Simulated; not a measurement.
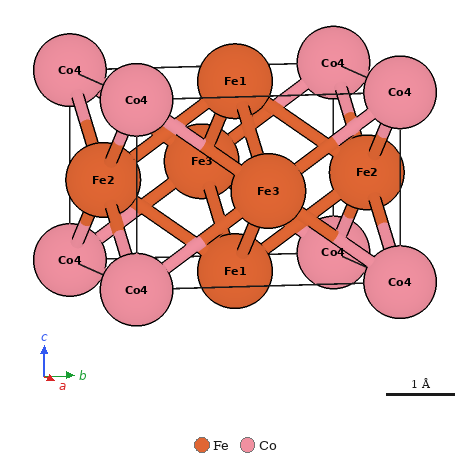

*The structure (ball-and-stick view of the cell of the calculation, seen slightly off an axis; atoms are numbered from 1 in the order of the input). An atom can appear more than once, as a periodic image.*

## Run report: Fe$_{3}$Co, single-point calculation

- system: Fe$_{3}$Co (P4/mmm, 4 atoms in the cell)
- method: DFT PBEsol, scalar-relativistic, plane waves, PAW, spin-polarised

The structure derives from a Materials Project entry. Figures and captions count atoms from 1; the log counts them from 0 in places.

Log:
```
Engine: dft, x86_64-unknown-linux-gnu
Pseudopotentials: kind: paw
Pseudopotential: Fe, paw, valence charge 16, recommended cutoff 420 eV (normal), Fe.paw
Pseudopotential: Co, paw, valence charge 17, recommended cutoff 420 eV (normal), Co.paw
Functional definition: PBEsol
  exchange = pbesol_x
  correlation = pbesol_c
Crystal: 4 atoms, lattice volume = 45.778 Å³
Basis set: ecut = 420 eV, 913 PW (Γ), exchange–correlation on 54×54×40 points (8 copies of the dense FFT grid, shifted against one another)
Bands: 48, of which v1, the nominal top of the filled ones, is band 33 counted from 1 (32 counted from 0)
Symmetry: 16 space group operations
Space group: P4/mmm (ITA 123), of the structure as read, at distance tolerance 3.6e-5 Å
Magnetic group: BNS 123.339 (UNI 999), of the structure as read, at distance tolerance 3.6e-5 Å
k-points: 24 of 96
Non-local potential: Fe, projectors of the file, l = 0: 3, l = 1: 2, l = 2: 3, l = 3: 1
Non-local potential: Co, projectors of the file, l = 0: 3, l = 1: 2, l = 2: 3, l = 3: 1
PAW form: soft (Blöchl's): semilocal exchange-correlation on the pseudo side does not see the compensation charge
PAW frozen core: Fe, regenerated for the run's functional, and the local potential with it (the file was generated under x = pbe(κ = 0.804, μ = 0.2195149727645171), c = pbe(β = 0.06672455060314922))
PAW frozen core: Co, regenerated for the run's functional, and the local potential with it (the file was generated under x = pbe(κ = 0.804, μ = 0.2195149727645171), c = pbe(β = 0.06672455060314922))
PAW one-centre angular grid: Fe, 590 points (default); XC on 64 Gauss nodes
PAW one-centre angular grid: Co, 590 points (default); XC on 64 Gauss nodes
Initial density: superposition of atomic densities (chi_scale 0.1, normalization cell)
Starting moments: Σ|m| = 15 μB on 4 of 4 sites
Initial wavefunctions: pseudopotential atomic-orbital guess
Functional: x = pbesol(κ = 0.804, μ = 0.12345679012345678), c = pbesol(β = 0.046)
iter 1 solved again at ethr=2.69e-3 eV; its pass at ethr=3.10e-3 eV (dr2=1.75e0 eV) is discarded
SCF iter   1: F=—  HF=-18438.712899 eV  |F-HF|=—  |Δ(HF+E_count)|=         —  Δρ=1.26e-1 (↑1.26e-1 ↓7.27e-2)  dr2=1.75e0  dr2_m=3.81e0  M=10.363 μB ∫|m|=10.589 μB  β_m=0.30  ethr=2.69e-3  ⟨swp⟩=1.1  Hψ=10551  notcnv=0
Mixer restart at iter 1: flushing history
preconditioner: auto → Kerker (q_TF=auto, 2.892 Å⁻¹)  [metal: Δε(μ)=0.068 eV  Ē_g=10.336 eV  σ=0.100 eV  W_gap=0.37  n_scr=18 (ndim 8)  ℏωp=31.5 eV  f_vac=0.000  D(μ)=2.02/eV (n_scr^D=18)]
spin=Collinear: Kerker preconditioning applied to the charge; magnetization (m = ρ↑ − ρ↓) channel mixes plain (no charge-response kernel on spin).
spin-set hold released at iteration 1 (the charge has settled, or the pull on large starting moments outlasts its swing): the magnetisation degrees of freedom join the quasi-Newton model from the next iteration; the mixer history was flushed
SCF iter   2: F=—  HF=-18438.972580 eV  |F-HF|=—  |Δ(HF+E_count)|=   2.60e-1  Δρ=7.94e-2 (↑7.94e-2 ↓5.53e-2)  dr2=4.45e-1  dr2_m=1.81e0  M=10.316 μB ∫|m|=10.561 μB  β_m=0.55  ethr=2.69e-3  ⟨swp⟩=2.2  Hψ=3160  notcnv=0  defer=1
SCF iter   3: F=—  HF=-18440.331844 eV  |F-HF|=—  |Δ(HF+E_count)|=    1.36e0  Δρ=1.46e-1 (↑6.89e-2 ↓1.46e-1)  dr2=1.59e1  dr2_m=1.69e0  M=9.311 μB ∫|m|=9.669 μB  β_m=0.30  ethr=6.84e-4  ⟨swp⟩=3.0  Hψ=5080  notcnv=0  defer=209  recentre
SCF iter   4: F=—  HF=-18439.438552 eV  |F-HF|=—  |Δ(HF+E_count)|=   8.93e-1  Δρ=3.12e-2 (↑2.99e-2 ↓3.12e-2)  dr2=4.18e-1  dr2_m=2.73e-1  M=9.760 μB ∫|m|=10.112 μB  β_m=0.35  ethr=6.84e-4  ⟨swp⟩=3.0  Hψ=4322  notcnv=0  defer=245
SCF iter   5: F=—  HF=-18439.529575 eV  |F-HF|=—  |Δ(HF+E_count)|=   9.10e-2  Δρ=2.30e-2 (↑1.28e-2 ↓2.30e-2)  dr2=3.26e-1  dr2_m=4.61e-2  M=9.256 μB ∫|m|=9.703 μB  β_m=0.31  ethr=6.42e-4  ⟨swp⟩=2.0  Hψ=3117  notcnv=0  defer=244
SCF iter   6: F=—  HF=-18439.525443 eV  |F-HF|=—  |Δ(HF+E_count)|=   4.13e-3  Δρ=8.38e-3 (↑3.34e-3 ↓8.38e-3)  dr2=2.46e-2  dr2_m=9.91e-3  M=9.138 μB ∫|m|=9.618 μB  β_m=0.61  ethr=5.02e-4  ⟨swp⟩=2.0  Hψ=2527  notcnv=0  defer=246
SCF iter   7: F=—  HF=-18439.520526 eV  |F-HF|=—  |Δ(HF+E_count)|=   4.92e-3  Δρ=5.58e-3 (↑2.51e-3 ↓5.58e-3)  dr2=7.71e-3  dr2_m=4.75e-3  M=9.049 μB ∫|m|=9.505 μB  β_m=0.58  ethr=3.79e-5  ⟨swp⟩=1.9  Hψ=3039  notcnv=0  defer=246
SCF iter   8: F=—  HF=-18439.522429 eV  |F-HF|=—  |Δ(HF+E_count)|=   1.90e-3  Δρ=4.31e-3 (↑1.81e-3 ↓4.31e-3)  dr2=6.86e-3  dr2_m=2.39e-3  M=9.078 μB ∫|m|=9.520 μB  β_m=0.79  ethr=1.19e-5  ⟨swp⟩=1.5  Hψ=2337  notcnv=0  defer=246
SCF iter   9: F=—  HF=-18439.523079 eV  |F-HF|=—  |Δ(HF+E_count)|=   6.51e-4  Δρ=1.47e-3 (↑3.85e-4 ↓1.47e-3)  dr2=9.40e-4  dr2_m=2.88e-4  M=9.071 μB ∫|m|=9.501 μB  β_m=0.90  ethr=1.05e-5  ⟨swp⟩=1.8  Hψ=2684  notcnv=0  defer=246
SCF iter  10: F=—  HF=-18439.523145 eV  |F-HF|=—  |Δ(HF+E_count)|=   6.55e-5  Δρ=1.53e-3 (↑4.07e-4 ↓1.53e-3)  dr2=1.29e-3  dr2_m=1.62e-4  M=9.061 μB ∫|m|=9.490 μB  β_m=0.95  ethr=1.45e-6  ⟨swp⟩=1.7  Hψ=2259  notcnv=0  defer=246
SCF iter  11: F=—  HF=-18439.523093 eV  |F-HF|=—  |Δ(HF+E_count)|=   5.22e-5  Δρ=2.30e-4 (↑2.30e-4 ↓2.02e-4)  dr2=6.82e-5  dr2_m=1.37e-6  M=9.059 μB ∫|m|=9.488 μB  β_m=0.82  ethr=1.45e-6  ⟨swp⟩=1.1  Hψ=2150  notcnv=0  defer=246
SCF iter  12: F=—  HF=-18439.523097 eV  |F-HF|=—  |Δ(HF+E_count)|=   4.49e-6  Δρ=1.46e-4 (↑1.46e-4 ↓1.45e-4)  dr2=2.58e-5  dr2_m=1.52e-6  M=9.059 μB ∫|m|=9.488 μB  β_m=0.69  ethr=1.05e-7  ⟨swp⟩=2.1  Hψ=2744  notcnv=0  defer=246
SCF iter  13: F=—  HF=-18439.523096 eV  |F-HF|=—  |Δ(HF+E_count)|=   1.66e-6  Δρ=1.38e-4 (↑4.95e-5 ↓1.38e-4)  dr2=1.48e-5  dr2_m=1.28e-6  M=9.059 μB ∫|m|=9.489 μB  β_m=0.64  ethr=3.98e-8  ⟨swp⟩=2.0  Hψ=2707  notcnv=0  defer=246
SCF iter  14: F=—  HF=-18439.523095 eV  |F-HF|=—  |Δ(HF+E_count)|=   6.03e-7  Δρ=2.50e-5 (↑2.34e-5 ↓2.50e-5)  dr2=6.31e-7  dr2_m=3.84e-8  M=9.059 μB ∫|m|=9.488 μB  β_m=0.82  ethr=2.27e-8  ⟨swp⟩=1.0  Hψ=2055  notcnv=0  defer=246
SCF iter  15: F=—  HF=-18439.523095 eV  |F-HF|=—  |Δ(HF+E_count)|=   2.92e-8  Δρ=2.69e-5 (↑5.18e-6 ↓2.69e-5)  dr2=4.14e-7  dr2_m=5.33e-8  M=9.059 μB ∫|m|=9.489 μB  β_m=0.84  ethr=9.70e-10  ⟨swp⟩=1.1  Hψ=2062  notcnv=0  defer=246
SCF iter  16: F=—  HF=-18439.523095 eV  |F-HF|=—  |Δ(HF+E_count)|=   3.05e-9  Δρ=2.03e-5 (↑6.26e-6 ↓2.03e-5)  dr2=2.68e-7  dr2_m=2.62e-8  M=9.059 μB ∫|m|=9.489 μB  β_m=0.92  ethr=6.37e-10  ⟨swp⟩=1.0  Hψ=2055  notcnv=0  defer=246
SCF iter  17: F=-18439.523095 eV  HF=-18439.523095 eV  |F-HF|=7.93e-9  |Δ(HF+E_count)|=   1.25e-8  Δρ=3.51e-6 (↑9.35e-7 ↓3.51e-6)  dr2=8.16e-9  dr2_m=7.51e-10  M=9.059 μB ∫|m|=9.489 μB  ethr=1.54e-10  ⟨swp⟩=6.6  Hψ=8973  notcnv=0
SCF 1 converged in 17 iterations: F = -18439.523095 eV  dr2 = 8.16e-9
  greatest PAW one-centre occupation: 1.002 electrons in one spin orbital (limit 2), on the Fe atom at site 2 (counted from 0), in its partial waves of l = 1
```

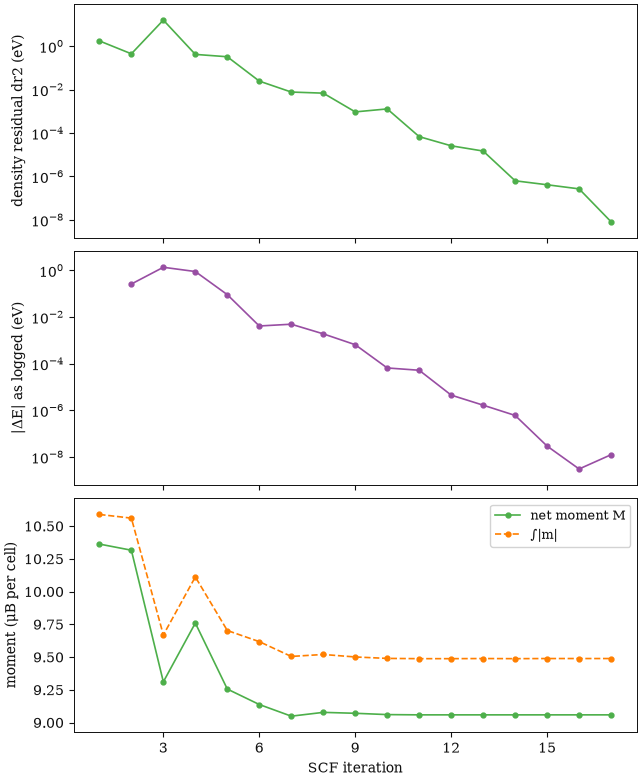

*Convergence of the self-consistent field: density residual dr2, size of the energy change and magnetic moment against the SCF iteration.*

The residual comes down, with one marked jump up, by a factor of about 40, at step 3. The net moment goes from 10.4 to 9.1 μB per cell.

```
SCF converged after 17 iterations
Magnetization: 9.0593 μB (37.0296 up, 27.9704 down)
Absolute magnetization: 9.4892 μB (∫|ρ↑−ρ↓|, with the PAW one-centre terms)
Spin contamination: 0.1431 ħ² per cell (⟨S²⟩ above its minimum at these occupations)
Per-site moments (μB) at R_I (Å): [(2.2657046889666157, 1.014303615357774), (2.5703949754291098, 1.014303615357774), (2.5703949754291098, 1.014303615357774), (1.8057914813850697, 1.014303615357774)]
Free energy (F): -18439.523095 eV
Harris-Foulkes:  -18439.523095 eV  (|F-HF|=7.93e-9)
Internal energy: -18439.504083 eV  (E = F + TS)
E sigma→0 (E₀):  -18439.513589 eV
Entropy (-TS):   -0.019012 eV (-4.753 meV/atom)
Fermi energy:    18.252734 eV
--- Per-component energies (eV) ---
  E_band       = -907.060425
  E_kinetic    = 1502.600355
  E_local      = -9137.600644  (includes V_loc(G=0)·N_el)
  E_nonlocal   = 1117.901391
  E_hartree    = 3824.131795
  E_xc         = -507.992701
  E_vxc        = -657.310033  (∫ρ·V_xc dr)
  E_paw        = -5488.723401  (= ΣΔE_a)
  E_vpaw       = -1380.916189  (= ΣTr[D̂ρ^β])
  E_aug_tail   = 0.002333  (compensation charges beyond the density's cutoff)
  E_ewald      = -9750.549235
  E_core_change = 0.726024  (= ΣΔE_core)
  E_smearing   = -0.019012  (= −TS)
  E_closure    = 0.000000  (closes the sum)
  Σ components = -18439.523095   (vs F -18439.523095, Δ=0.00e0)
--- Forces (eV/Å), atoms counted from 1 ---
  atom   1  Fe     0.00000000    -0.00000000     0.00000000
  atom   2  Fe     0.00000000    -0.00000000     0.00000000
  atom   3  Fe     0.00000000     0.00000000     0.00000000
  atom   4  Co     0.00000000     0.00000000     0.00000000
  max |Σ_I F_I| component: 1.72e-28 eV/Å
--- Stress (GPa, compression-positive) ---
       -8.368818       0.000000       0.000000
        0.000000      -8.368818       0.000000
        0.000000       0.000000      -9.096943
  P = ⅓ Tr σ = -8.6115 GPa (-86.115 kbar)
--- Band table (eV; the first three rows and the last of 48) ---
  k-point 0 ↑: bands = ["-77.7267", "-69.9303", "-69.9153", "-69.4699", "-41.1196", "-41.1102", "-41.1102", "-36.1732", "-36.1732", "-36.0901", "-36.0901", "-36.0753", "-36.0444", "-35.5942", "-35.5942", "-35.5902", "9.3528", "12.9317", "13.0506", "13.1176", "13.1490", "14.5342", "14.5342", "15.5324", "15.5882", "15.5882", "16.5260", "16.5921", "16.8372", "16.9658", "17.0184", "17.1413", "17.7757", "17.7757", "17.9353", "18.2438", "18.2438", "18.3285", "18.3285", "24.8490", "24.9679", "27.4815", "27.4815", "27.7126", "33.2448", "33.3708", "35.9976", "35.9976"]
  k-point 1 ↑: bands = ["-77.7259", "-69.9277", "-69.9139", "-69.4698", "-41.1297", "-41.1084", "-41.1084", "-36.1682", "-36.1682", "-36.0869", "-36.0780", "-36.0780", "-36.0606", "-35.6126", "-35.6087", "-35.6087", "9.9213", "13.2686", "13.3551", "13.4002", "13.4302", "14.4826", "14.4826", "15.5801", "15.5801", "15.6855", "16.4240", "16.4526", "16.4526", "16.5945", "16.8893", "16.9751", "17.0732", "17.1086", "17.5056", "17.5056", "17.7721", "20.4796", "20.4796", "24.7291", "24.9470", "25.0620", "28.5222", "28.5222", "33.4129", "33.4787", "33.4787", "34.4918"]
  k-point 2 ↑: bands = ["-77.7242", "-69.9225", "-69.9113", "-69.4696", "-41.1498", "-41.1048", "-41.1048", "-36.1609", "-36.1609", "-36.1098", "-36.0928", "-36.0477", "-36.0477", "-35.6576", "-35.6413", "-35.6413", "11.4621", "13.7079", "14.0118", "14.1245", "14.2705", "14.4341", "14.4341", "15.2646", "15.2646", "15.6746", "15.6746", "15.8244", "16.1116", "16.6697", "16.6697", "16.7462", "16.9879", "16.9939", "17.0159", "17.3305", "17.3600", "20.6958", "23.1965", "23.1965", "25.4284", "25.5211", "29.8035", "29.8035", "30.4020", "30.7523", "31.1361", "31.1361"]
  k-point 23 ↓: bands = ["-75.5180", "-66.9175", "-66.9175", "-66.8212", "-39.0111", "-38.9598", "-38.9598", "-33.3960", "-33.3153", "-33.3153", "-33.1779", "-33.1294", "-33.1082", "-32.9616", "-32.9616", "-32.9342", "14.2701", "14.3359", "14.3359", "14.3859", "16.1178", "16.3159", "16.3159", "16.4953", "18.3457", "18.4923", "18.4923", "18.6432", "18.9148", "18.9429", "19.4430", "19.4430", "19.8226", "19.9879", "19.9879", "20.0181", "20.2671", "20.5972", "20.5972", "20.8638", "26.1815", "26.4819", "26.4819", "26.6900", "35.9127", "35.9789", "35.9789", "36.1178"]
--- Löwdin populations: 4 sites ---
  site symbol       q [e]    m [muB]
     0     Fe     15.8390     2.3129
     1     Fe     15.7593     2.6123
     2     Fe     15.7593     2.6123
     3     Co     16.7343     1.7750
  spilling = 0.013972 (of n_electrons = 65.000000)
```

File populations.tsv:
```
# site	symbol	l	j	q_up	q_dn
# orbitals = lowdin
# n_electrons = 65.000000
# spilling = 0.013972
0	Fe	0_3S	-	0.993034	0.993237
0	Fe	0_4S	-	0.449890	0.482992
0	Fe	1_3P	-	2.998349	2.997719
0	Fe	2_3D	-	4.634662	2.289084
1	Fe	0_3S	-	0.993232	0.993647
1	Fe	0_4S	-	0.449728	0.486752
1	Fe	1_3P	-	2.998491	2.998196
1	Fe	2_3D	-	4.744323	2.094903
2	Fe	0_3S	-	0.993232	0.993647
2	Fe	0_4S	-	0.449728	0.486752
2	Fe	1_3P	-	2.998491	2.998196
2	Fe	2_3D	-	4.744323	2.094903
3	Co	0_3S	-	0.993599	0.993691
3	Co	0_4S	-	0.448894	0.493733
3	Co	1_3P	-	2.998759	2.998293
3	Co	2_3D	-	4.813379	2.993960
```

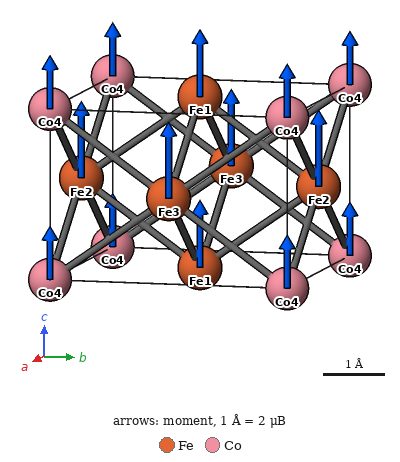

*Magnetic moments of the sites as blue arrows (ball-and-stick view of the cell of the calculation, seen slightly off an axis; atoms are numbered from 1 in the order of the input); small moments hardly show. The run is collinear, so the axis drawn is arbitrary.*

Site moments: Fe2, Fe3 (2.57 μB); Fe1 (2.27 μB); Co4 (1.81 μB). They are counted near the atoms and needn't add up to the moment of the cell.

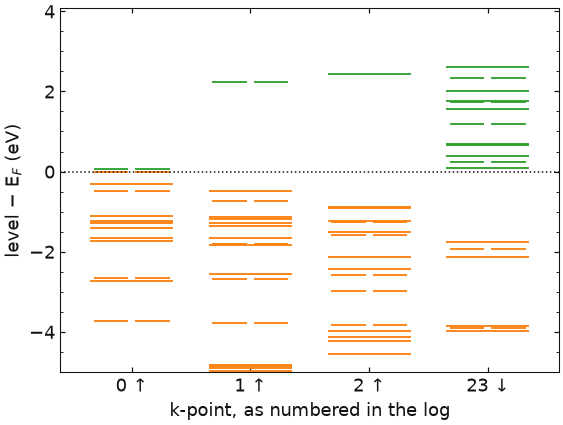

*Kohn–Sham levels near the Fermi level (dotted) at the few k-points that the log prints; levels within 0.02 eV of each other stand side by side.*

The system is metallic on the full mesh.

This output came from the following input.

The input:
```yaml
crystal:
  lattice:
    - [4.023579445, 0.0, 0.0]
    - [0.0, 4.023579445, 0.0]
    - [0.0, 0.0, 2.82770517]
  atoms:
    - { symbol: Fe, position: [0.5, 0.5, 0.0], spin: 4.0 }
    - { symbol: Fe, position: [0.5, 0.0, 0.5], spin: 4.0 }
    - { symbol: Fe, position: [0.0, 0.5, 0.5], spin: 4.0 }
    - { symbol: Co, position: [0.0, 0.0, 0.0], spin: 3.0 }
basis:
  ecutwfc: 420
kpoints:
  mp_grid: { grid: [4, 4, 6] }
hamiltonian:
  xc: pbesol
scf:
  occupations: { method: gaussian, width: 0.1 }
  lower_state_search: "off"
output:
  forces: true
  stress: true
  eigenvalues: true
  populations: true
magnetization:
  spin_polarized: true
```

Run as:
```bash
dft run input.yaml --threads 2 --pin off --max-ram 5120MiB --backend cpu --events-out ev --progress --plain --runs-dir out
```

Summary:

- outcome: converged
- space group (tolerance 0.01 Å): P4/mmm (123)
- electrons treated: 65
- free energy: −18439.5231 eV
- Fermi energy: 18.253 eV
- gap on the k-point mesh: none (metallic)
- net moment of the cell: 9.06 μB
- integrated absolute moment: 9.49 μB
- pressure: −8.61 GPa
- largest force (length of the vector): under 0.001 eV/Å
- hardware: 2 threads of AMD EPYC (Zen 5), 16 GiB of memory available, shared host
- wall time: 2.1 s (CPU time 4 s)
- peak memory: 0.46 GiB

Notes:

The cell is under a tension of 8.6 GPa at this level, so it is not at its equilibrium volume.
